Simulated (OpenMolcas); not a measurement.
## Run report: Ni³⁺, multiconfigurational calculation

- system: Ni³⁺, among 5 point charges of −1.62 e at 2.12 Å, square pyramid (C4v), axial distortion 1.19, whose field is part of the energies.
- method: state-averaged SS-CASPT2, IPEA shift 0.25, imaginary shift 0.1 hartree, closed shells 3s 3p correlated, active space 7 electrons in the shell 3d, basis ANO-RCC-VDZP, DKH2 scalar Hamiltonian, spin-orbit coupling by RASSI with atomic mean-field integrals (OpenMolcas)

## The input
```
&GATEWAY
Coord
1

Ni 0.0 0.0 0.0
Basis=ANO-RCC-VDZP
Group=NoSym
NoMove
AngMom=0.0 0.0 0.0
AMFI
XField
5 Angstrom 0
2.120000 0.000000 0.000000 -1.620000
0.000000 2.120000 0.000000 -1.620000
-2.120000 0.000000 0.000000 -1.620000
0.000000 -2.120000 0.000000 -1.620000
0.000000 0.000000 2.522800 -1.620000
&SEWARD
&RASSCF
FileOrb=start.orb
Symmetry=1
Spin=4
nActEl=7 0 0
Inactive=9
Ras2=5
CIRoot=10 10 1
SDav=10
CIMx=300
Iter=120 100
PrWF=0.3
OrbListing=Nothing
MaxOrb=0
>>> COPY $Project.JobIph JOB001
&RASSCF
FileOrb=start.orb
Symmetry=1
Spin=2
nActEl=7 0 0
Inactive=9
Ras2=5
CIRoot=40 40 1
SDav=40
CIMx=300
Iter=120 100
PrWF=0.3
OrbListing=Nothing
MaxOrb=0
>>> COPY $Project.JobIph JOB002
&RASSI
NrOfJobIphs=2 10 40
1 2 3 4 5 6 7 8 9 10
1 2 3 4 5 6 7 8 9 10 11 12 13 14 15 16 17 18 19 20 21 22 23 24 25 26 27
28 29 30 31 32 33 34 35 36 37 38 39 40
IphNames
JOB001
JOB002
EJob
SpinOrbit
DIPRint=1.0
SOCoupling=1000.0
Subsets=2
Property=9
'ANGMOM' 1 'ANGMOM' 2 'ANGMOM' 3 'MLTPL  1' 1 'MLTPL  1' 2 'MLTPL  1' 3
'AMFI' 1 'AMFI' 2 'AMFI' 3
SOProperty=3
'ANGMOM' 1 'ANGMOM' 2 'ANGMOM' 3
>>> COPY JOB001 $Project.JobIph
&CASPT2
Multistate=10 1 2 3 4 5 6 7 8 9 10
NoMult
Frozen=5
IPEA=0.25
Imaginary=0.1
MaxIter=60
WThr=0.0 0.3 0.05
PrWF=0.5
NoMix
>>> COPY JOB002 $Project.JobIph
&CASPT2
Multistate=40 1 2 3 4 5 6 7 8 9 10 11 12 13 14 15 16 17 18 19 20 21 22
23 24 25 26 27 28 29 30 31 32 33 34 35 36 37 38 39 40
NoMult
Frozen=5
IPEA=0.25
Imaginary=0.1
MaxIter=60
WThr=0.0 0.3 0.05
PrWF=0.5
NoMix
```

The file start.orb holds starting orbitals from an earlier step. A driver script formed the levels outside the program, from RASSI's spin-orbit matrix and the CASPT2 energies (for multi-state variants, the effective Hamiltonian), averaged over the components of each term or state. The log and the time are those of the CASPT2 step.

Hardware: 1 thread of Arm Neoverse V2, 24 GiB of memory available, shared host.

Run as:
```bash
OMP_NUM_THREADS=1 MOLCAS_MEM=1689 MOLCAS_PROJECT=a pymolcas a.inp > a.log  # once for each step of the input, in one work folder
```

## Output (extracts)
```
--- CASPT2 ---
Orbital specifications:
      -----------------------

      Symmetry species                           1
                                                 a
      Frozen orbitals                            5
      Inactive orbitals                          4
      Active orbitals                            5
      Secondary orbitals                        20
      Deleted orbitals                           0
      Number of basis functions                 34
Type of calculation                        SS-CASPT2
      Fock operator                              state-specific
      IPEA shift                                 0.25
      Real shift                                 0.00
      Imaginary shift                            0.10
      The input orbitals will be transformed to quasi-canonical
Reference energy:       -1522.8378588620
      E2 (Non-variational):      -0.3684381647
      Shift correction:          -0.0000831778
      E2 (Variational):          -0.3685213425
      Total energy:           -1523.2063802045
      Residual norm:              0.0000009454
      Reference weight:           0.95218
      Contributions to the CASPT2 correlation energy
      Active & Virtual Only:         -0.1470776310
      One Inactive Excited:          -0.1644699298
      Two Inactive Excited:          -0.0568906039
Reference energy:       -1522.8348676327
      E2 (Non-variational):      -0.3680138366
      Shift correction:          -0.0000829702
      E2 (Variational):          -0.3680968068
      Total energy:           -1523.2029644395
      Residual norm:              0.0000000917
      Reference weight:           0.95228
      Contributions to the CASPT2 correlation energy
      Active & Virtual Only:         -0.1467635007
      One Inactive Excited:          -0.1644086592
      Two Inactive Excited:          -0.0568416766
::    CASPT2 Root  1     Total energy:  -1523.20638020
::    CASPT2 Root  2     Total energy:  -1523.20296444
::    CASPT2 Root  3     Total energy:  -1523.20296444
::    CASPT2 Root  4     Total energy:  -1523.19669851
::    CASPT2 Root  5     Total energy:  -1523.19194824
::    CASPT2 Root  6     Total energy:  -1523.19194824
::    CASPT2 Root  7     Total energy:  -1523.18603714
::    CASPT2 Root  8     Total energy:  -1523.12175091
::    CASPT2 Root  9     Total energy:  -1523.12175093
::    CASPT2 Root 10     Total energy:  -1523.08869104
--- CASPT2 ---
Orbital specifications:
      -----------------------

      Symmetry species                           1
                                                 a
      Frozen orbitals                            5
      Inactive orbitals                          4
      Active orbitals                            5
      Secondary orbitals                        20
      Deleted orbitals                           0
      Number of basis functions                 34
Type of calculation                        SS-CASPT2
      Fock operator                              state-specific
      IPEA shift                                 0.25
      Real shift                                 0.00
      Imaginary shift                            0.10
      The input orbitals will be transformed to quasi-canonical
Reference energy:       -1522.7394200186
      E2 (Non-variational):      -0.3764683535
      Shift correction:          -0.0000855686
      E2 (Variational):          -0.3765539222
      Total energy:           -1523.1159739408
      Residual norm:              0.0000003001
      Reference weight:           0.95087
      Contributions to the CASPT2 correlation energy
      Active & Virtual Only:         -0.1496974321
      One Inactive Excited:          -0.1685026139
      Two Inactive Excited:          -0.0582683076
Reference energy:       -1522.7379675223
      E2 (Non-variational):      -0.3774023529
      Shift correction:          -0.0000854938
      E2 (Variational):          -0.3774878467
      Total energy:           -1523.1154553690
      Residual norm:              0.0000004027
      Reference weight:           0.95059
      Contributions to the CASPT2 correlation energy
      Active & Virtual Only:         -0.1499283127
      One Inactive Excited:          -0.1693258611
      Two Inactive Excited:          -0.0581481791
::    CASPT2 Root  1     Total energy:  -1523.11597394
::    CASPT2 Root  2     Total energy:  -1523.11545537
::    CASPT2 Root  3     Total energy:  -1523.11343152
::    CASPT2 Root  4     Total energy:  -1523.11343152
::    CASPT2 Root  5     Total energy:  -1523.11078166
::    CASPT2 Root  6     Total energy:  -1523.10808756
::    CASPT2 Root  7     Total energy:  -1523.10776800
::    CASPT2 Root  8     Total energy:  -1523.10776800
::    CASPT2 Root  9     Total energy:  -1523.10753896
::    CASPT2 Root 10     Total energy:  -1523.09414774
::    CASPT2 Root 11     Total energy:  -1523.09414774
::    CASPT2 Root 12     Total energy:  -1523.09056013
::    CASPT2 Root 13     Total energy:  -1523.09424660
::    CASPT2 Root 14     Total energy:  -1523.09424660
::    CASPT2 Root 15     Total energy:  -1523.08013993
::    CASPT2 Root 16     Total energy:  -1523.08996711
::    CASPT2 Root 17     Total energy:  -1523.07462654
::    CASPT2 Root 18     Total energy:  -1523.07462654
::    CASPT2 Root 19     Total energy:  -1523.07166705
::    CASPT2 Root 20     Total energy:  -1523.07978390
::    CASPT2 Root 21     Total energy:  -1523.06497983
::    CASPT2 Root 22     Total energy:  -1523.06321365
::    CASPT2 Root 23     Total energy:  -1523.06321365
::    CASPT2 Root 24     Total energy:  -1523.06265465
::    CASPT2 Root 25     Total energy:  -1523.07297618
::    CASPT2 Root 26     Total energy:  -1523.07187343
::    CASPT2 Root 27     Total energy:  -1523.07055057
::    CASPT2 Root 28     Total energy:  -1523.07055057
::    CASPT2 Root 29     Total energy:  -1522.99955764
::    CASPT2 Root 30     Total energy:  -1522.99955764
```

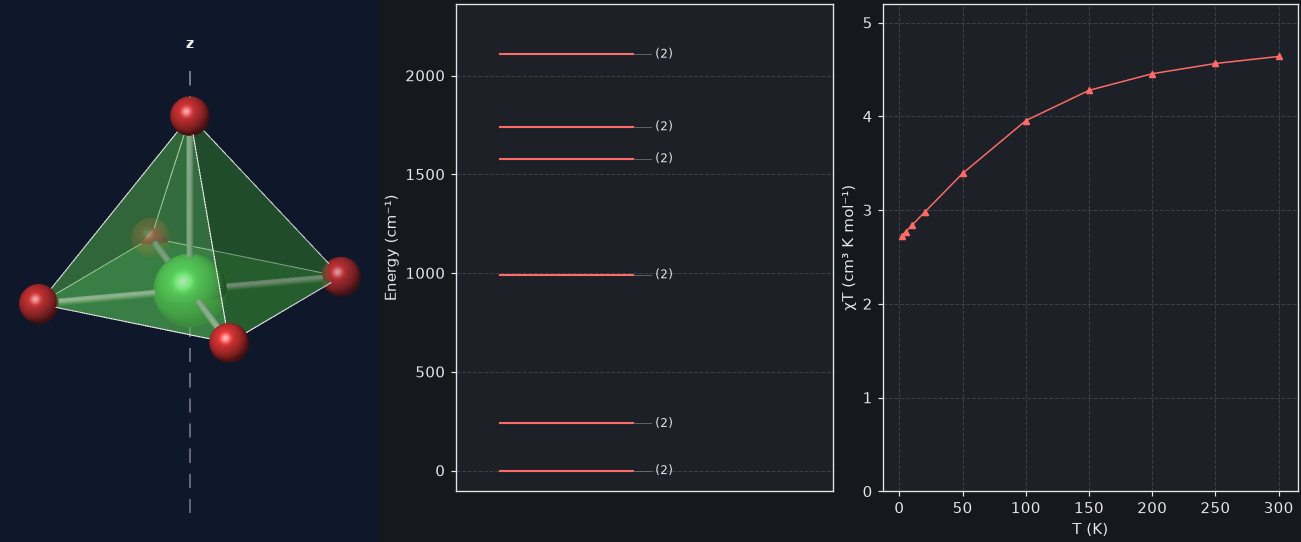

Figure 1. Ni³⁺ (3d⁷) among 5 point charges of −1.62 e at 2.12 Å, arranged as: square pyramid (C4v), axial distortion 1.19, with its levels and susceptibility. Labels give the representation in O, Td, D4 or D3 as the site allows (double group for half-integer spin) where it could be assigned and, in brackets, the degeneracy; spin-free states, where drawn, share the zero of the spin-orbit levels. Powder susceptibility by Van Vleck's formula. The ground level is a Kramers doublet, 100 % from states of spin multiplicity 4. Its principal g values are 1.72, 6.46 and 6.46, easy-plane. The next level lies at 239 cm⁻¹. χT is 2.73 cm³ K mol⁻¹ at 2 K and 4.64 at 300 K, an effective moment of 6.09 μB.

## Key numbers

| quantity | value |
| --- | --- |
| outcome | converged |
| energy of the lowest spin-free term | −1523.20638 hartree |
| energy of the lowest spin-orbit level | −1523.21031 hartree |
| CASPT2 correlation energy | −0.3685 hartree |
| largest spread among components of a term | 0.0 cm⁻¹ |
| lowest reference weight | 0.946 |
| wall time | 3.5 s |

## Remarks

To bear in mind: point charges lack covalency, field too small at true ligand charges; small active space favours high spin, ground spin may be wrong.
